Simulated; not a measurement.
# SnS2 (P-3m1): converging the G0W0 gap, part 2 of 2

Wanted: a G0W0 gap for SnS2 (P-3m1) that is converged in bands and cutoff, or an estimate of the limit.

G0W0 on PBE, plane waves, PAW. Known limits of the many-body steps: not at the basis limit; no spin-orbit coupling; coarse k mesh.

So far. Step 4 (435 empty bands, screening to 200 eV): Against the run with 6×6×4 mesh, 202 empty bands, screening to 120 eV, the gap moves by −0.0005 eV. Step 5 (Changing the k mesh: 6×6×2 mesh, 202 empty bands …): Against the run with 6×6×4 mesh, 202 empty bands, screening to 120 eV, the gap moves by +0.03 eV. A band edge is found at another k point on this mesh.

## Step 6: Changing the frequency model: 6×6×4 mesh, 202 empty bands, screening to 120 eV, plasmon pole

A plasmon pole stands in for the full frequency dependence of the screening; this run shows what that costs in accuracy.

input.yaml

```yaml
crystal:
  lattice:
    - [3.6456, 0.0, 0.0]
    - [-1.8228, 3.157182, 0.0]
    - [0.0, 0.0, 5.8934]
  atoms:
    - { symbol: Sn, position: [0.0, 0.0, 0.0] }
    - { symbol: S, position: [0.3333333333, 0.6666666667, 0.252241485] }
    - { symbol: S, position: [0.6666666667, 0.3333333333, 0.747758515] }
kpoints:
  mp_grid: { grid: [6, 6, 4] }
hamiltonian:
  xc: pbe
scf:
  occupations: { method: fixed }
gw:
  n_empty_bands: 202
  ecut_chi: 120
  qp_bands: [v2, c2]
  qp_kpoints: band_edges
  screening: { model: godby_needs }
```

Command:

```sh
dft run input.yaml --threads 3 --pin off --max-ram 92160MiB --backend cuda --events-out ev --progress --plain --runs-dir out --devices 1 --max-vram 13GiB
```

Numbers of over 12 decimals in the logs are rounded to 6 here.

The program printed:

```text
GPUs: using 1 of 1 available (devices: 1).
[...]
GPU FFT provider: cuFFT
GPU libraries: cuBLAS 13.8.2, cuFFT 12.4.0, cuSOLVER 12.3.4
Crystal: 3 atoms, lattice volume = 67.832 Å³
Basis set: ecut = 420 eV, 1315 PW (Γ)
Bands: 17, of which v1, the nominal top of the filled ones, is band 13 counted from 1 (12 counted from 0)
Symmetry: 12 space group operations
[...]
k-points: 24 of 144
[...]
1    15     10.2753    -7.9555    -4.1444   -12.3630  0.8053    10.5383    10.5385  root
[...]
23    12      6.1881   -18.2315     2.1604   -15.5682  0.7648     5.6836     5.6852  root
    23    13      6.1881   -18.2315     2.1604   -15.5682  0.7648     5.6836     5.6852  root
    23    14      9.5320   -11.8486    -3.8777   -16.2970  0.7771    10.1032    10.1027  root
    23    15     11.8056    -7.6780    -4.3702   -12.3767  0.8017    12.1356    12.1341  root
[key lines of the parts left out:]
SCF converged after 7 iterations
Free energy (F): -7829.408598 eV
Fermi energy:    6.525450 eV
```

It took 53 s on 1 × NVIDIA H100 80GB HBM3 (shared by 6 runs) with 3 threads of AMD EPYC 7R13 (Zen 3), shared host; peak memory 1.7 GiB.

Numbers from this step:

```
bands summed                                 : 215
plasmon-pole fit frequency                   : 22.99 eV
RPA ε∞ on this mesh (eigenvalues)            : 6.073, 8.598, 8.598
plane waves in the screening matrix          : 197
G0W0 gap on the mesh                         : 2.287 eV
k of the valence top                         : 0, 0, 0
k of the conduction bottom                   : 0, -0.5, 0.25
starting gap on the mesh                     : 1.453 eV
least direct G0W0 gap on the computed points : 2.716 eV
```

Against the run with 6×6×4 mesh, 202 empty bands, screening to 120 eV, the gap moves by +0.03 eV.

## Step 7: Changing the files: 6×6×4 mesh, 202 empty bands, screening to 120 eV, hard PAW files

Other atomic data (hard PAW) test the pseudisation: the cutoff goes from 420 to 640 eV and the valence electrons from 26 to 34, which opens shells that were frozen.

input.yaml: that of step 6 with these lines changed.

```diff
@@ -13,2 +13,3 @@
   xc: pbe
+  pseudopotentials: { kind: paw, source: dft }
 scf:
@@ -20,2 +21,2 @@
   qp_kpoints: band_edges
-  screening: { model: godby_needs }
+  screening: { model: contour_deformation }
```

The program printed:

```text
GPUs: using 1 of 1 available (devices: 1).
[...]
GPU FFT provider: cuFFT
GPU libraries: cuBLAS 13.8.2, cuFFT 12.4.0, cuSOLVER 12.3.4
Crystal: 3 atoms, lattice volume = 67.832 Å³
Basis set: ecut = 640 eV, 2539 PW (Γ)
Bands: 21, of which v1, the nominal top of the filled ones, is band 17 counted from 1 (16 counted from 0)
Symmetry: 12 space group operations
[...]
k-points: 24 of 144
[...]
1    19     11.1480    -7.9456    -4.1732   -12.3523  0.7889    11.3824    11.3815  root
[...]
23    16      7.0601   -18.2310     2.1395   -15.5672  0.7313     6.5295     6.5357  root
    23    17      7.0601   -18.2310     2.1395   -15.5672  0.7313     6.5295     6.5357  root
    23    18     10.4047   -11.8494    -4.0106   -16.3006  0.7406    10.8510    10.8453  root
    23    19     12.6789    -7.6654    -4.4074   -12.3641  0.7838    12.9716    12.9701  root
[key lines of the parts left out:]
SCF converged after 8 iterations
Free energy (F): -11530.384732 eV
Fermi energy:    7.397212 eV
```

Run time: 23 s. Hardware: 1 × NVIDIA H100 80GB HBM3 (shared by 6 runs) with 3 threads; peak memory 1.5 GiB; 37 s of CPU time.

Numbers from this step:

- bands summed: 219
- RPA ε∞ on this mesh (eigenvalues): 6.071, 8.598, 8.598
- plane waves in the screening matrix: 197
- G0W0 gap on the mesh: 2.259 eV
- k of the valence top: 0, 0, 0
- k of the conduction bottom: 0, -0.5, 0.25
- starting gap on the mesh: 1.454 eV
- least direct G0W0 gap on the computed points: 2.662 eV

Against the run with 6×6×4 mesh, 202 empty bands, screening to 120 eV, the gap moves by +0.007 eV.

## Step 8: Side by side

Times are wall times on 1 × NVIDIA H100 80GB HBM3 (shared by 6 runs) with 3 threads of AMD EPYC 7R13 (Zen 3), shared host, good to a factor of about two.

```tsv
mesh	files	frequency	bands summed	cutoff (eV)	start (eV)	G0W0 (eV)	time	host memory (GiB)
6×6×4	default PAW	contour deformation	84	60	1.453	2.215	21 s	1.1
6×6×4	default PAW	contour deformation	215	120	1.453	2.252	32 s	1.4
6×6×4	default PAW	contour deformation	448	200	1.453	2.251	60 s	2.1
6×6×2	default PAW	contour deformation	215	120	1.469	2.280	12 s	1.2
6×6×4	default PAW	plasmon pole	215	120	1.453	2.287	53 s	1.7
6×6×4	hard PAW	contour deformation	219	120	1.454	2.259	23 s	1.5
```

How the two edges are built up, in eV (the quasiparticle level is the starting level plus Σx plus Σc less Vxc):

```tsv
run	edge	start	Σx	Σc	Vxc	Z	QP
84 bands	valence top	6.53	-18.44	2.52	-15.77	0.74	6.38
84 bands	conduction bottom	7.98	-10.78	-3.00	-14.39	0.78	8.59
215 bands	valence top	6.53	-18.44	2.14	-15.77	0.73	6.00
215 bands	conduction bottom	7.98	-10.78	-3.34	-14.39	0.77	8.25
448 bands	valence top	6.53	-18.44	1.95	-15.77	0.73	5.82
448 bands	conduction bottom	7.98	-10.78	-3.53	-14.39	0.77	8.07
```

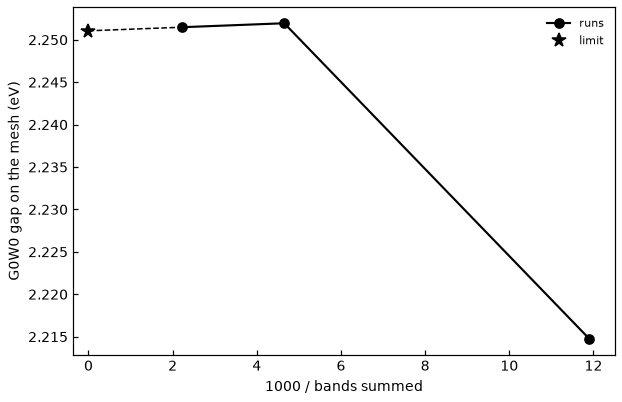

The gap against one over the number of bands; the dashed line carries the two highest rungs to the limit.

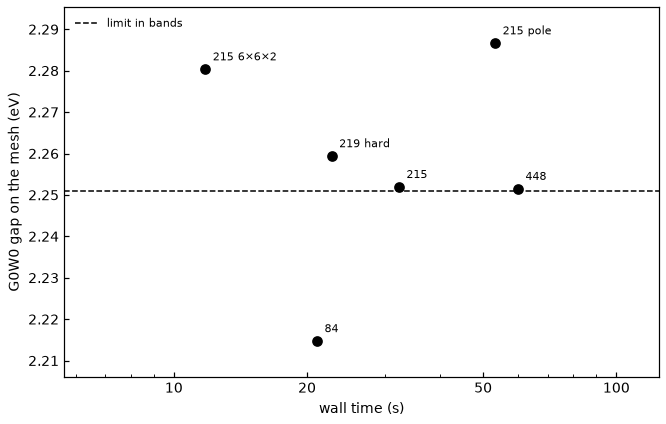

Result against wall time.

## Step 9: Results

```yaml
84_bands_60_ev: 2.215 eV
215_bands_120_ev: 2.252 eV
448_bands_200_ev: 2.251 eV
estimated_limit_in_bands_and_cutoff: 2.25 eV
mesh_and_start: 6×6×4, PBE
```

A line in one over the bands through the two highest rungs gives 2.25 eV, −0.0004 eV from the top rung; the pair below gives 2.28 eV, so the series converges faster than that law. The rungs stand 0.04 eV (84 bands), 0.00 eV (215 bands) and 0.00 eV (448 bands) from it. From 84 to 448 bands the gap moves by +0.04 eV while the time grows 2.8-fold. Σc changes by −0.56 eV at the valence top and −0.53 eV at the conduction bottom, so the levels themselves move more than the gap between them. On the 6×6×2 mesh in place of 6×6×4 the gap differs by +0.03 eV, of which +0.02 eV is already in the start. The plasmon-pole model gives +0.03 eV against contour deformation, 4 % of the correction, and saved no time in this program. Hard PAW files move the gap by +0.01 eV at equal bands and cutoff, +0.001 eV of it in the start. The 6×6×4 mesh misses a band edge: over a band path and its finer mesh (run apart) the PBE gap is 1.38 eV, so the G0W0 gap over the zone may lie about 0.07 eV below its value on the mesh. The many-body steps are scalar-relativistic: spin-orbit coupling is not in them.

[Paths, hosts, dates, memory and timing lines, banners, echoed tables and standing remarks are left out of the program output.]

[Logs are printed without paths, hosts, clocks, repeated set-up lines and the standing remarks that a program may print on its own settings, such as how far it seeks lower states.]

[Runs of the session that timed out or met a known fault of the program may be left out.]

[Cells called generated may have been cut or substituted from an entry of the Crystallography Open Database or the Materials Project.]

[Hosts, paths, dates, database ids (printed as entryN), source tags and the programs' standing remarks are cut or masked in the printed files.]
